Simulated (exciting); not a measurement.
# Cl L₂,₃-edge absorption of RbCl, all-electron BSE, part 3 of 3

Wanted: the near-edge spectrum and the bound core excitons at the Cl L₂,₃ edge of RbCl.

exciting sodium; X-ray absorption, core-level Bethe-Salpeter equation, exchange and statically screened direct term, Tamm-Dancoff, all-electron LAPW+lo PBE.

So far. Step 6 (Exchange alone): Maxima (height): 5.0 eV (0.23), 10.0 eV (0.72), 17.7 eV (0.83), 20.3 eV (0.90) and 21.9 eV (0.71). The spectrum differs from the independent-particle run by 4 % r.m.s. Step 7 (Direct term alone): Maxima (height): 1.5 eV (0.66), 5.5 eV (1.02), 7.2 eV (1.01), 10.9 eV (0.74) and 12.7 eV (0.67); 3 lower ones aren't listed. The spectrum differs from the singlet run by 5 % r.m.s. The highest maximum lies at 5.5 eV (1.02), against 7.2 eV (1.00).

The database entry behind the starting cell differs from later determinations by our own check (about 0.5 % short), so it need not match the best structure at ambient conditions.

**9. Coarser mesh**

Changed against the first singlet run: k mesh from 3×3×3 to 2×2×2.

Contents of input.xml:

```
<input>
  <title>RbCl</title>
  <structure speciespath="." autormt="false" epslat="1.0e-5">
    <crystal>
      <basevect>0.0000000000 6.1869633309 6.1869633309</basevect>
      <basevect>6.1869633309 0.0000000000 6.1869633309</basevect>
      <basevect>6.1869633309 6.1869633309 0.0000000000</basevect>
    </crystal>
    <species speciesfile="Rb.xml" rmt="2.464">
      <atom coord="0.0000000000 0.0000000000 0.0000000000"/>
    </species>
    <species speciesfile="Cl.xml" rmt="2.300">
      <atom coord="0.5000000000 0.5000000000 0.5000000000"/>
    </species>
  </structure>
  <groundstate do="skip" xctype="GGA_PBE" ngridk="4 4 4" rgkmax="7" gmaxvr="14" nempty="8" swidth="0.001" maxscl="100" epsengy="1e-5"/>
  <xs xstype="BSE" ngridk="2 2 2" ngridq="2 2 2" vkloff="0.097 0.273 0.493" rgkmax="7" nempty="35" gqmax="3" lmaxapwwf="5" lmaxemat="3" broad="0.01654" tevout="true">
    <energywindow intv="6.411 8.090" points="456"/>
    <screening screentype="full" nempty="56"/>
    <BSE xas="true" xasspecies="2" xasatom="1" xasedge="L23" bsetype="singlet" nstlxas="1 31"/>
    <qpointset>
      <qpoint>0 0 0</qpoint>
    </qpointset>
    <plan>
      <doonly task="xsgeneigvec"/>
      <doonly task="writepmatxs"/>
      <doonly task="scrgeneigvec"/>
      <doonly task="scrwritepmat"/>
      <doonly task="screen"/>
      <doonly task="scrcoulint"/>
    </plan>
  </xs>
</input>
```

Contents of input.xml for the exchange start (cutoff and plan only):

```
  gqmax="2.5"
  <plan>
    <doonly task="exccoulint"/>
  </plan>
```

Contents of input.xml for the last start (plan only):

```
  <plan>
    <doonly task="bse"/>
  </plan>
```

The run is started by

```bash
$ OMP_NUM_THREADS=1 mpirun -n 4 exciting
$ OMP_NUM_THREADS=1 mpirun -n 4 exciting
$ OMP_NUM_THREADS=4 exciting
```

Numbers of over 12 decimals in the logs are rounded to 6 here.

What it wrote:

```text
| EXCITING SODIUM started for task xsgeneigvec ( 301)                          =
One-shot GS runs for BSE calculations
One-shot GS runs for k+qmt/2 grids
Info(xsgeneigvec): Generating eigenvectors for Q-point      1
Info(xsgeneigvec): Generation of eigenvectors finished
| EXCITING SODIUM started for task writepmatxs ( 320)                          =
Info(writepmatxs): Momentum matrix elements finished
| EXCITING SODIUM started for task scrgeneigvec ( 401)                         =
One-shot GS runs for BSE calculations
One-shot GS runs for k+qmt/2 grids
[...]
Info(setup_bse_block): Setting up RR part of hamiltonian
Info(setup_bse_block): Singlet spin state
Info(bse): Diagonalizing RR Hamiltonian (TDA)
Info(bse): Invoking Lapack routine ZHEEVR
      1488 eigen solutions found in the interval:
         i1=       1 i2=    1488
Info(bse): Writing excition energies and oscillator strengths to text file.
Info(makespectrum_dist): Making spectrum using formula for coupling with time reversed AR basis.
Info(makespectrum_dist): Using formalism for vanishing momentum transfer.
Info(writederived): Writing quantities derived from the macroscopic dielectric function.
Info(bselauncher): Spectrum finished for iqmt=  1
Info(bselauncher): All done for BSE type singlet
```

Run time: 4.3 min. Hardware: 4 MPI ranks of Intel Xeon at 2.70GHz, shared host.

Wall time by task: xsgeneigvec 4 s, writepmatxs 3.7 s, scrgeneigvec 2.3 s, scrwritepmat 3 s, screen 5.1 s, scrcoulint 9.2 s, exccoulint 3.7 min, bse 4.3 s.

These settings are cheaper. The spectrum differs from the singlet run by 6 % r.m.s. The lowest bare transition of this run lies at 0.94 eV, against 0.47. A coarse mesh samples few band energies, and it inflates the long-range part of the attraction.

| E (eV) | first run | this run |
| --- | --- | --- |
| -4.0 | 0.02 | 0.02 |
| -3.0 | 0.04 | 0.04 |
| -2.0 | 0.09 | 0.09 |
| -1.0 | 0.19 | 0.19 |
| 0.0 | 0.35 | 0.35 |
| 1.0 | 0.48 | 0.43 |
| 2.0 | 0.58 | 0.62 |
| 3.0 | 0.51 | 0.49 |
| 4.0 | 0.52 | 0.48 |
| 5.0 | 0.71 | 0.76 |
| 6.0 | 0.88 | 0.88 |
| 7.0 | 0.96 | 0.98 |
| 8.0 | 0.84 | 0.78 |
| 9.0 | 0.62 | 0.68 |
| 10.0 | 0.59 | 0.66 |
| 11.0 | 0.74 | 0.68 |
| 12.0 | 0.64 | 0.64 |
| 13.0 | 0.66 | 0.60 |
| 14.0 | 0.64 | 0.72 |
| 15.0 | 0.63 | 0.61 |
| 16.0 | 0.59 | 0.58 |
| 17.0 | 0.49 | 0.54 |
| 18.0 | 0.47 | 0.51 |
| 19.0 | 0.40 | 0.38 |
| 20.0 | 0.35 | 0.39 |
| 21.0 | 0.31 | 0.34 |
| 22.0 | 0.34 | 0.39 |

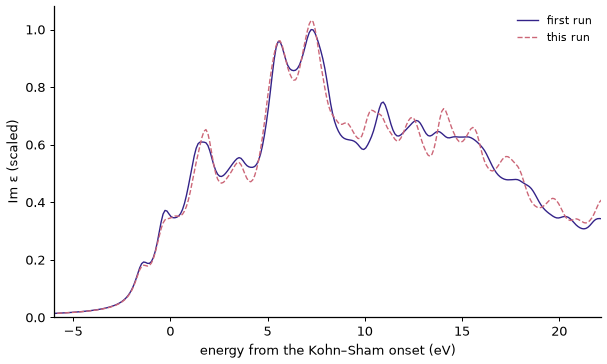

This run beside the first singlet run.

**10. The levels of theory side by side**

```
      level  curve passes 0.15 (eV)  highest maximum (eV)  its height
         IP                     3.9                  20.2        0.87
        RPA                     4.0                  20.3        0.90
direct only                    -1.7                   5.5        1.02
    singlet                    -1.7                   7.2        1.00
```

| E (eV) | IP | RPA | direct only | singlet |
| --- | --- | --- | --- | --- |
| -4.0 | 0.01 | 0.01 | 0.03 | 0.02 |
| -3.0 | 0.01 | 0.01 | 0.04 | 0.04 |
| -2.0 | 0.01 | 0.01 | 0.10 | 0.09 |
| -1.0 | 0.01 | 0.01 | 0.21 | 0.19 |
| 0.0 | 0.02 | 0.02 | 0.39 | 0.35 |
| 1.0 | 0.05 | 0.04 | 0.53 | 0.48 |
| 2.0 | 0.09 | 0.09 | 0.62 | 0.58 |
| 3.0 | 0.12 | 0.12 | 0.55 | 0.51 |
| 4.0 | 0.17 | 0.15 | 0.56 | 0.52 |
| 5.0 | 0.25 | 0.23 | 0.78 | 0.71 |
| 6.0 | 0.23 | 0.21 | 0.92 | 0.88 |
| 7.0 | 0.26 | 0.24 | 0.99 | 0.96 |
| 8.0 | 0.31 | 0.28 | 0.82 | 0.84 |
| 9.0 | 0.44 | 0.40 | 0.61 | 0.62 |
| 10.0 | 0.77 | 0.72 | 0.58 | 0.59 |
| 11.0 | 0.68 | 0.64 | 0.73 | 0.74 |
| 12.0 | 0.61 | 0.59 | 0.63 | 0.64 |
| 13.0 | 0.59 | 0.56 | 0.64 | 0.66 |
| 14.0 | 0.68 | 0.64 | 0.61 | 0.64 |
| 15.0 | 0.74 | 0.71 | 0.60 | 0.63 |
| 16.0 | 0.77 | 0.75 | 0.56 | 0.59 |
| 17.0 | 0.78 | 0.77 | 0.46 | 0.49 |
| 18.0 | 0.81 | 0.81 | 0.45 | 0.47 |
| 19.0 | 0.75 | 0.76 | 0.37 | 0.40 |
| 20.0 | 0.86 | 0.88 | 0.33 | 0.35 |
| 21.0 | 0.71 | 0.75 | 0.30 | 0.31 |
| 22.0 | 0.67 | 0.71 | 0.32 | 0.34 |

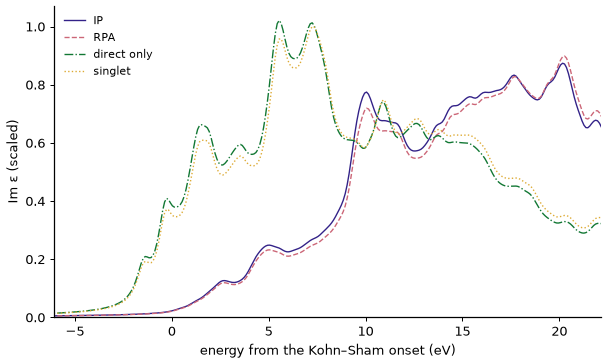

The spectrum at each level.

**11. What came out**

* absorber and edge: Cl L₂,₃, atom 2
* surroundings: 6 Rb at 3.27 Å (octahedral, site symmetry m-3m)
* first bright state: -1.45 eV from the Kohn–Sham onset, on this mesh
* highest maximum: 7.2 eV
* cost of the BSE run: 17 min on 4 MPI ranks of Intel Xeon at 2.70GHz, shared host; the last task ran on as many threads

Is a core exciton bound? Yes on this mesh: the first bright state (over 5 % of the brightest) lies at -1.45 eV from the Kohn–Sham onset and at -1.92 eV from the lowest bare transition of its own mesh. Exchange alone changes the independent-particle spectrum by 4 % r.m.s. Leaving exchange out of the full kernel changes the spectrum by 5 % r.m.s. With 27 k points the binding energies are rough, and fine structure above the first lines is partly noise of the mesh. Exchange and the short-range direct term aren't converged in the kernel cutoff. The zero comes from the unshifted 4×4×4 ground-state mesh; it is exact only where the band minimum lies on that mesh. The conduction states carry no spin here, so the exchange coupling to the spinor core hole is only partly held. The Kohn–Sham onset, 186 eV, is no photon energy: the scale needs a rigid shift. Bands and screening come from semilocal DFT, whose small gap overscreens. Vibrations and energy-dependent lifetimes are left out. The structure is a published determination, not relaxed.

[Banner, clock and machine lines of the logs are left out without a mark of their own.]

[Logs are printed without paths, hosts, clocks, repeated set-up lines and the standing remarks that a program may print on its own settings, such as how far it seeks lower states.]

[Hosts, paths, dates, database ids (printed as entryN), source tags and the programs' standing remarks are cut or masked in the printed files.]
